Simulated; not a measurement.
**Single-point calculation, with input and output: SnO**

The run: single-point calculation of SnO (slab, 4 atoms in the cell). Method and program: DFT PBE, scalar-relativistic, plane waves, PAW; levels and slopes on a dense k mesh at the converged density, no spin polarisation.

The structure derives from an entry of the Crystallography Open Database. Figures and captions count atoms from 1; the log counts them from 0 in places.

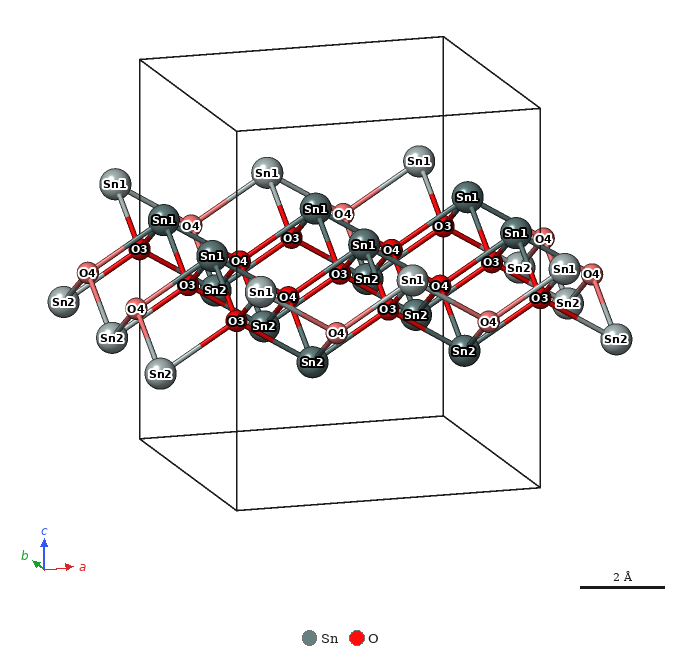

Figure 1. The structure (ball-and-stick view of the 2 × 2 repeat of the cell, with the vacuum cut short, seen slightly off an axis; neighbours outside the cell are drawn fainter; atoms are numbered from 1 in the order of the input). Near neighbours in the crystal (not all of them lie inside the picture): Sn has 4 O at 2.22 Å; O has 4 Sn at 2.22 Å.

### Input
```yaml
crystal:
  lattice:
    - [3.802, 0.0, 0.0]
    - [0.0, 3.802, 0.0]
    - [0.0, 0.0, 15.306772]
  atoms:
    - { symbol: Sn, position: [0.0, 0.5, 0.57535135] }
    - { symbol: Sn, position: [0.5, 0.0, 0.42464865] }
    - { symbol: O, position: [0.0, 0.0, 0.5] }
    - { symbol: O, position: [0.5, 0.5, 0.5] }
basis:
  ecutwfc: 420
kpoints:
  mp_grid: { grid: [18, 18, 1] }
hamiltonian:
  xc: pbe
scf:
  occupations: { method: gaussian, width: 0.05 }
output:
  forces: true
  eigenvalues: true
  eigenstates:
    nscf_kmesh: { grid: [56, 56, 1] }
    top_band: c6
    de_dk: true
    localisation: true
checkpoint:
  write: ck
  compress: false
  write_wavefunctions: false
  write_every: 100000
```

Run as:
```bash
dft run input.yaml --threads 2 --pin off --max-ram 5120MiB --backend cpu --events-out ev --progress --plain --runs-dir out
```

### Log
```
Engine: dft, x86_64-unknown-linux-gnu
Pseudopotentials: kind: paw
Pseudopotential: Sn, paw, valence charge 14, recommended cutoff 420 eV (normal), Sn.paw
Pseudopotential: O, paw, valence charge 6, recommended cutoff 420 eV (normal), O.paw
Functional definition: PBE
  parameter kappa = 0.804
  parameter beta = 0.06672455060314922
  exchange = pbe_x(kappa = kappa, mu = beta*pi^2/3)
  correlation = pbe_c(beta = beta)
Crystal: 4 atoms, lattice volume = 221.263 Å³
Basis set: ecut = 420 eV, 4331 PW (Γ), exchange–correlation on 54×54×216 points (8 copies of the dense FFT grid, shifted against one another)
Bands: 24, of which v1, the nominal top of the filled ones, is band 20 counted from 1 (19 counted from 0)
Symmetry: 16 space group operations
Space group: P4/nmm (ITA 129), of the structure as read, at distance tolerance 6.0e-5 Å
k-points: 55 of 324
Non-local potential: Sn, projectors of the file, l = 0: 2, l = 1: 2, l = 2: 2, l = 3: 2
Non-local potential: O, projectors of the file, l = 0: 2, l = 1: 2, l = 2: 1
PAW form: soft (Blöchl's): semilocal exchange-correlation on the pseudo side does not see the compensation charge
PAW one-centre angular grid: Sn, 590 points (default); XC on 64 Gauss nodes
PAW one-centre angular grid: O, 110 points (default); XC on 64 Gauss nodes
Initial density: superposition of atomic densities (neutral atoms: chi_scale 0, normalization atom), corrected by the library's trained network
Initial wavefunctions: pseudopotential atomic-orbital guess
Functional: x = pbe(κ = 0.804, μ = 0.2195149727645171), c = pbe(β = 0.06672455060314922)
SCF iter   1: F=—  HF=-13183.227045 eV  |F-HF|=—  |Δ(HF+E_count)|=         —  Δρ=1.95e-3  dr2=1.94e-2  ethr=1.77e-3  ⟨swp⟩=6.7  Hψ=6266  notcnv=0
preconditioner: auto → Resta (q_TF=auto, 2.052 Å⁻¹)  ε∞=1.8  [insulator: Δε(μ)=3.047 eV  Ē_g=17.665 eV  σ=0.050 eV  W_gap=1.00  n_scr=28 (ndim 8)  ℏωp=15.8 eV  f_vac=0.618  D(μ)=0.00/eV (n_scr^D=0)  ε∞_Penn≈1.8  vacuum switching on, ρ_ref=2.3e-2 e/Å³]
SCF iter   2: F=—  HF=-13183.230103 eV  |F-HF|=—  |Δ(HF+E_count)|=   3.06e-3  Δρ=1.79e-3  dr2=7.56e-3  ethr=4.86e-5  ⟨swp⟩=3.1  Hψ=3186  notcnv=0
SCF iter   3: F=—  HF=-13183.229618 eV  |F-HF|=—  |Δ(HF+E_count)|=   4.85e-4  Δρ=4.66e-4  dr2=7.50e-4  ethr=1.89e-5  ⟨swp⟩=2.0  Hψ=1922  notcnv=0
SCF iter   4: F=—  HF=-13183.231151 eV  |F-HF|=—  |Δ(HF+E_count)|=   1.53e-3  Δρ=1.32e-4  dr2=6.85e-5  ethr=1.88e-6  ⟨swp⟩=2.6  Hψ=1970  notcnv=0
SCF iter   5: F=—  HF=-13183.231252 eV  |F-HF|=—  |Δ(HF+E_count)|=   1.02e-4  Δρ=3.80e-5  dr2=3.22e-6  ethr=1.71e-7  ⟨swp⟩=2.3  Hψ=1977  notcnv=0
SCF iter   6: F=—  HF=-13183.231188 eV  |F-HF|=—  |Δ(HF+E_count)|=   6.43e-5  Δρ=7.93e-6  dr2=1.77e-7  ethr=8.04e-9  ⟨swp⟩=2.3  Hψ=2174  notcnv=0
SCF iter   7: F=—  HF=-13183.231189 eV  |F-HF|=—  |Δ(HF+E_count)|=   6.58e-7  Δρ=9.15e-7  dr2=2.01e-9  ethr=4.43e-10  ⟨swp⟩=2.5  Hψ=2213  notcnv=0
SCF iter   8: F=—  HF=-13183.231189 eV  |F-HF|=—  |Δ(HF+E_count)|=   1.83e-8  Δρ=2.22e-7  dr2=1.30e-10  ethr=5.01e-12  ⟨swp⟩=2.6  Hψ=2710  notcnv=0
SCF iter   9: F=-13183.231189 eV  HF=-13183.231189 eV  |F-HF|=7.28e-12  |Δ(HF+E_count)|=  2.18e-11  Δρ=5.09e-8  dr2=4.03e-12  ethr=1.00e-12  ⟨swp⟩=9.7  Hψ=8435  notcnv=0
SCF 1 converged in 9 iterations: F = -13183.231189 eV  dr2 = 4.03e-12
  greatest PAW one-centre occupation: 0.994 electrons in one spin orbital (limit 2), on the Sn atom at site 1 (counted from 0), in its partial waves of l = 2
NSCF: frozen V_eff on 435 k-points
SCF converged after 9 iterations
Free energy (F): -13183.231189 eV
Harris-Foulkes:  -13183.231189 eV  (|F-HF|=7.28e-12)
Internal energy: -13183.231189 eV  (E = F + TS)
E sigma→0 (E₀):  -13183.231189 eV
Fermi energy:    0.640761 eV
--- Per-component energies (eV) ---
  E_band       = -566.242959
  E_kinetic    = 724.301104
  E_local      = -17193.246048  (includes V_loc(G=0)·N_el)
  E_nonlocal   = 31.950865
  E_hartree    = 8515.745865
  E_xc         = -912.915195
  E_vxc        = -380.309789  (∫ρ·V_xc dr)
  E_paw        = -8588.056106  (= ΣΔE_a)
  E_vpaw       = -780.435828  (= ΣTr[D̂ρ^β])
  E_aug_tail   = 0.004842  (compensation charges beyond the density's cutoff)
  E_ewald      = 4238.983483
  E_smearing   = -0.000000  (= −TS)
  E_closure    = 0.000000  (closes the sum)
  Σ components = -13183.231189   (vs F -13183.231189, Δ=0.00e0)
--- Forces (eV/Å), atoms counted from 1 ---
  atom   1  Sn    -0.00000000    -0.00000000     0.68535985
  atom   2  Sn     0.00000000    -0.00000000    -0.68535985
  atom   3  O      0.00000000    -0.00000000     0.00000000
  atom   4  O     -0.00000000    -0.00000000     0.00000000
  max |Σ_I F_I| component: 4.04e-27 eV/Å
--- Band table (eV; the first three rows and the last of 55) ---
  k-point 0: bands = ["-21.5976", "-21.1653", "-21.1283", "-21.1283", "-21.1070", "-21.0751", "-21.0680", "-21.0499", "-21.0339", "-21.0339", "-19.8546", "-17.1925", "-7.9232", "-5.8403", "-5.8403", "-4.5605", "-3.1364", "-2.7993", "-2.7993", "-0.9443", "2.2045", "2.2233", "4.3478", "4.6754"]
  k-point 1: bands = ["-21.5961", "-21.1644", "-21.1286", "-21.1280", "-21.1078", "-21.0740", "-21.0677", "-21.0675", "-21.0339", "-21.0290", "-19.8252", "-17.2077", "-7.9173", "-5.8407", "-5.8205", "-4.6100", "-3.1853", "-2.8271", "-2.7733", "-0.9395", "2.2733", "2.2987", "4.3620", "4.6540"]
  k-point 2: bands = ["-21.5916", "-21.1647", "-21.1294", "-21.1271", "-21.1103", "-21.1026", "-21.0707", "-21.0668", "-21.0339", "-21.0253", "-19.7411", "-17.2534", "-7.8993", "-5.8364", "-5.7618", "-4.7622", "-3.2881", "-2.9093", "-2.7238", "-0.9268", "2.4684", "2.5115", "4.1874", "4.5657"]
  k-point 54: bands = ["-21.5270", "-21.5270", "-21.1286", "-21.1286", "-21.0919", "-21.0919", "-21.0241", "-21.0241", "-21.0093", "-21.0093", "-18.1015", "-18.1015", "-8.6515", "-8.6515", "-4.9533", "-4.9533", "-2.1321", "-2.1321", "-1.5354", "-1.5354", "2.2842", "2.2842", "4.4185", "4.4185"]
```

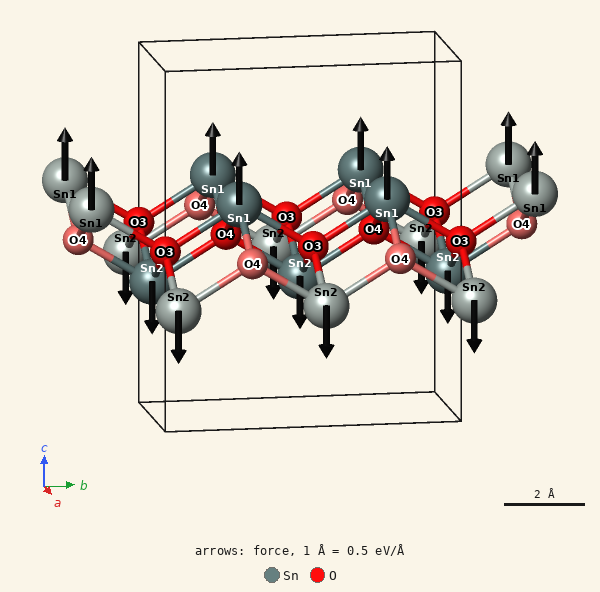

Figure 2. Forces on the atoms as black arrows (ball-and-stick view of the 1 × 2 repeat of the cell, with the vacuum cut short, seen slightly off an axis; neighbours outside the cell are drawn fainter; atoms are numbered from 1 in the order of the input). The largest act on Sn1, Sn2 (0.69 eV/Å). The geometry is not a stationary point of this energy.

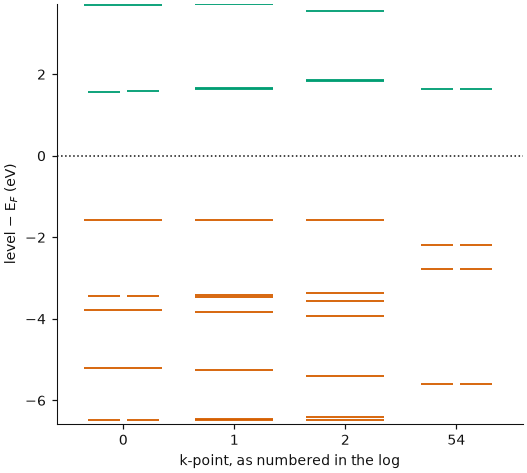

Figure 3. Kohn–Sham levels near the Fermi level (dotted) at the few k-points that the log prints; levels within 0.02 eV of each other stand side by side. Among these points the highest filled and lowest empty levels are 3.13 eV apart; the gap on the full mesh, 3.07 eV, has an edge at a point that isn't printed.

### Summary

```csv
quantity,value
outcome,converged
electrons treated,40
free energy,−13183.2312 eV
Fermi energy,0.641 eV
gap on the k-point mesh,3.07 eV
largest force (length of the vector),0.685 eV/Å
hardware,"2 threads of AMD EPYC (Zen 5), 64 GiB of memory available, shared host"
wall time,20 s (CPU time 40 s)
peak memory,1.4 GiB
```
